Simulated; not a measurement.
# A series of single points on CdSe

System: CdSe (4 atoms in the cell).
Method: Kohn-Sham DFT of a periodic cell, PBE, all-electron LAPW, scalar-relativistic, no spin polarisation.

The 5 runs differ only in the geometry, by a strain of the cell at fixed fractional positions. Against run 3, the strain is εxx = η and εyy = η. The structure derives from an entry of the Crystallography Open Database.

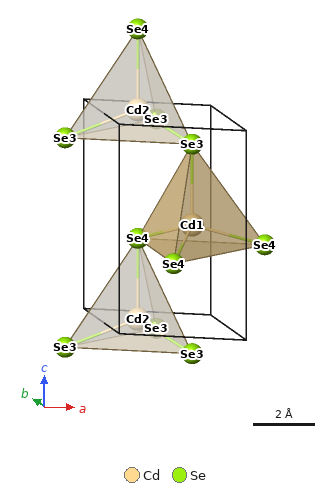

Figure 1. The structure of run 3 (polyhedral view of the cell of the calculation, seen slightly off an axis; polyhedra are completed across the faces of the cell; atoms are numbered from 1 in the order of the input). An atom can appear more than once, as a periodic image.

### Input of run 3
```yaml
crystal:
  lattice:
    - [4.3, 0.0, 0.0]
    - [-2.15, 3.7239092363, 0.0]
    - [0.0, 0.0, 7.02]
  atoms:
    - { symbol: Cd, position: [0.6666666667, 0.3333333333, 0.5] }
    - { symbol: Cd, position: [0.3333333333, 0.6666666667, 0.0] }
    - { symbol: Se, position: [0.6666666667, 0.3333333333, 0.885] }
    - { symbol: Se, position: [0.3333333333, 0.6666666667, 0.385] }
kpoints:
  mp_grid: { grid: [7, 7, 4] }
scf:
  occupations: { method: fermi_dirac, width: 0.05 }
hamiltonian:
  xc: pbe
  pseudopotentials: { kind: all_electron, lapw: { basis_error: 0.002 } }
output:
  forces: true
  stress: true
  eigenvalues: true
```

Command:
```bash
dft run input.yaml --threads 2 --pin off --max-ram 6144MiB --backend cpu --events-out ev --progress --plain --runs-dir out
```

Lattice vectors (Å) and fractional positions of run 3:
```
   4.300000    0.000000    0.000000
  -2.150000    3.723909    0.000000
   0.000000    0.000000    7.020000
Cd  0.666667  0.333333  0.500000
Cd  0.333333  0.666667  0.000000
Se  0.666667  0.333333  0.885000
Se  0.333333  0.666667  0.385000
```

Run 4 differs from it as follows:
```diff
-    - [4.3, 0.0, 0.0]
-    - [-2.15, 3.7239092363, 0.0]
+    - [4.386, 0.0, 0.0]
+    - [-2.193, 3.798387421, 0.0]
```

### Results, with one run withheld

```csv
run,strain parameter η (%),"free energy per atom, from the lowest run given (meV)",pressure (GPa),gap on the mesh (eV)
1,−4.0000,115.97,9.27,0.83
2,−2.0000,51.36,5.81,0.77
3,0.0000,13.59,3.04,0.70
4,2.0000,?,?,?
5,4.0000,0.00,−0.91,0.46
```

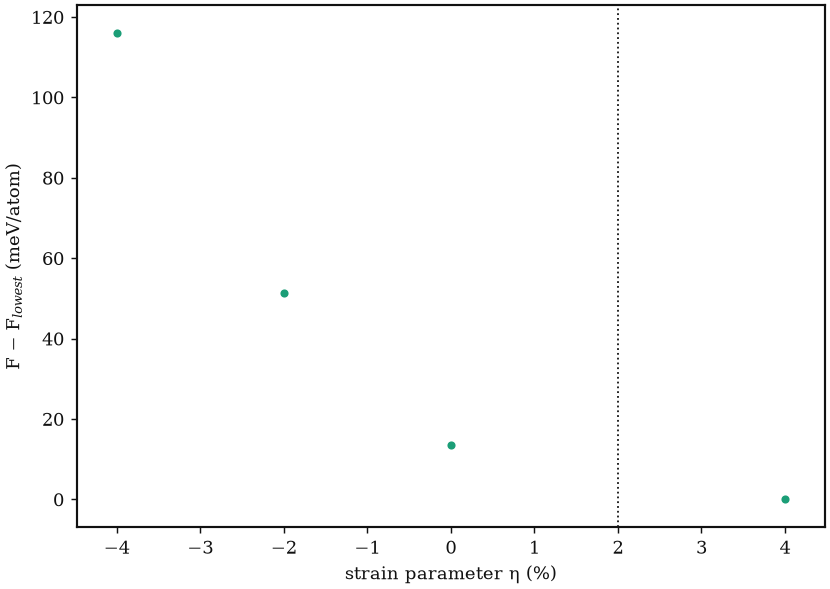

Figure 2. Free energy per atom of the runs given; the dotted line marks run 4.

Fit the runs given and predict run 4.

A quadratic polynomial in the coordinate, fitted to the 4 runs given, misses them by at most 1.35 meV per atom. With x = η + 0.5000, it reads F = 20.49 − 17.239 x + 2.8274 x² (meV per atom). At run 4 it gives −4.94 meV per atom, and the run itself gives −2.20. The fit has its minimum at η = 2.5486 %. The fit misses that run by 2.74 meV per atom. The gap on the mesh goes, without turning, from 0.83 eV in run 1 to 0.46 eV in run 5; run 4 has 0.57 eV. These are gaps of this functional on this mesh, which can miss the band edges; they aren't the measured gap.

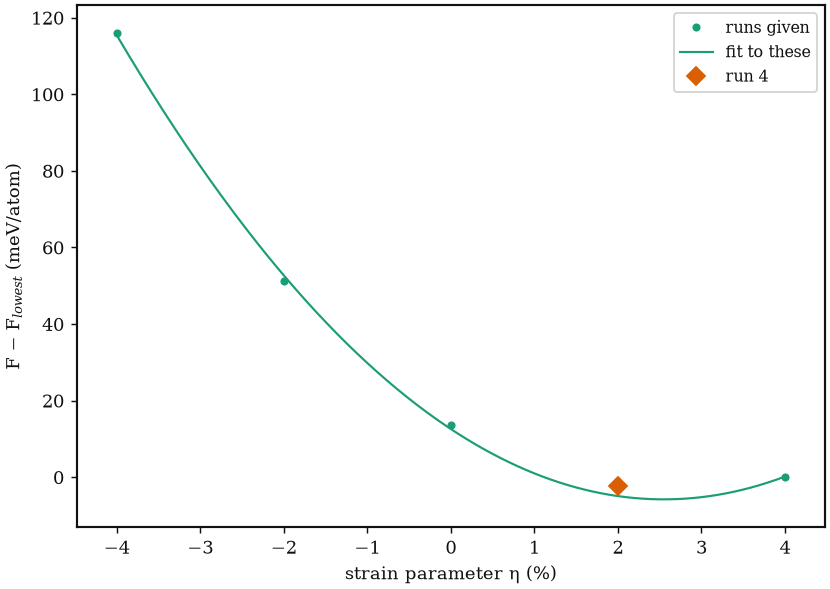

Figure 3. The fit and the withheld run.

### Output, shortened to warnings, some set-up lines, iterations and results (run 4)
```
Basis set: ecut = 245.60205882629083 eV, 1037 PW (Γ), exchange–correlation at level 2
Symmetry: 12 space group operations
k-points: 24 of 196 (time reversal used)
Initial density: superposition of atomic densities (chi_scale 0.1, normalization cell, long waves kept (reshape's long-wave potential 0.00 eV rms))
[...]
SCF iter   1: F=—  HF=-436725.489450 eV  |F-HF|=—  |Δ(HF+E_count)|=         —  Δρ=2.85e-2  dr2=2.07e0  ethr=2.35e-3  ⟨swp⟩=2.0  Hψ=8030  notcnv=0
SCF iter   2: F=—  HF=-436724.795340 eV  |F-HF|=—  |Δ(HF+E_count)|=   6.94e-1  Δρ=1.28e-2  dr2=3.86e-1  ethr=2.35e-3  ⟨swp⟩=2.0  Hψ=3865  notcnv=0
SCF iter   3: F=—  HF=-436724.731250 eV  |F-HF|=—  |Δ(HF+E_count)|=   6.41e-2  Δρ=6.52e-3  dr2=1.01e-1  ethr=4.38e-4  ⟨swp⟩=2.0  Hψ=3719  notcnv=0
SCF iter   4: F=—  HF=-436724.719044 eV  |F-HF|=—  |Δ(HF+E_count)|=   1.22e-2  Δρ=1.87e-3  dr2=5.69e-3  ethr=6.47e-6  ⟨swp⟩=2.0  Hψ=6459  notcnv=0
SCF iter   5: F=—  HF=-436724.720841 eV  |F-HF|=—  |Δ(HF+E_count)|=   1.80e-3  Δρ=4.53e-4  dr2=2.81e-4  ethr=6.46e-6  ⟨swp⟩=3.0  Hψ=3706  notcnv=0
SCF iter   6: F=—  HF=-436724.721308 eV  |F-HF|=—  |Δ(HF+E_count)|=   4.67e-4  Δρ=2.16e-4  dr2=9.56e-5  ethr=3.19e-7  ⟨swp⟩=3.0  Hψ=3763  notcnv=0
SCF iter   7: F=—  HF=-436724.721482 eV  |F-HF|=—  |Δ(HF+E_count)|=   1.73e-4  Δρ=9.93e-5  dr2=2.26e-5  ethr=1.09e-7  ⟨swp⟩=3.0  Hψ=3810  notcnv=0
SCF iter   8: F=—  HF=-436724.721564 eV  |F-HF|=—  |Δ(HF+E_count)|=   8.25e-5  Δρ=2.19e-5  dr2=1.16e-6  ethr=2.57e-8  ⟨swp⟩=3.0  Hψ=3955  notcnv=0
SCF iter   9: F=-436724.721566 eV  HF=-436724.721566 eV  |F-HF|=7.39e-8  |Δ(HF+E_count)|=   2.27e-6  Δρ=5.18e-6  dr2=4.98e-8  ethr=1.32e-9  ⟨swp⟩=3.0  Hψ=3949  notcnv=0
SCF 1 converged in 9 iterations: F = -436724.721566 eV  dr2 = 4.98e-8
SCF converged after 9 iterations
Free energy (F): -436724.721566 eV
Harris-Foulkes:  -436724.721566 eV  (|F-HF|=7.39e-8)
Internal energy: -436724.721529 eV  (E = F + TS)
E sigma→0 (E₀):  -436724.721548 eV
Entropy (-TS):   -0.000037 eV (-0.009 meV/atom)
Fermi energy:    7.926060 eV
--- Per-component energies (eV) ---
  E_band       = -4227.216628
  E_kinetic    = 454341.093641
  E_xc         = -13211.330201
  E_electrostatic = -877854.484969  (all electrons and nuclei)
  E_smearing   = -0.000037  (= −TS)
  E_closure    = 0.000000  (closes the sum)
  E_atoms      = -436713.737228  (free atoms, spherical and without spin; not in F)
  Σ components = -436724.721566   (vs F -436724.721566, Δ=0.00e0)
  Basis errors (estimates in eV, not in F): energy 8.5e-4 per atom: plane waves 8.0e-4 (4.7e-4 summed), levels above the bands 1.7e-75, relativity 1.7e-7, radial functions 5.4e-5, core shells 5.2e-7; eigenvalues (radial functions only) 1.9e-6; not estimated: angular momenta, meshes, grids; target …
--- Forces (eV/Å), atoms counted from 1 ---
  atom   1  Cd    -0.00000000    -0.00000000     0.13796686
  atom   2  Cd     0.00000000     0.00000000     0.13796686
  atom   3  Se     0.00000000    -0.00000000    -0.13798157
  atom   4  Se     0.00000000     0.00000000    -0.13798157
  max |Σ_I F_I| component: 2.94e-5 eV/Å
--- Stress (GPa, compression-positive) ---
        0.865549       0.000000       0.000000
        0.000000       0.865549       0.000000
        0.000000       0.000000       0.765614
  P = ⅓ Tr σ = 0.8322 GPa (8.322 kbar)
```

Run times: 5 timed runs behind this (PBE single point; inputs of 4 atoms) took 41 to 56 s of wall time each (median 52 s), on 2 threads of Intel Xeon at 2.5 GHz (Skylake/Cascade Lake). The hosts were shared, and the program was a development build.
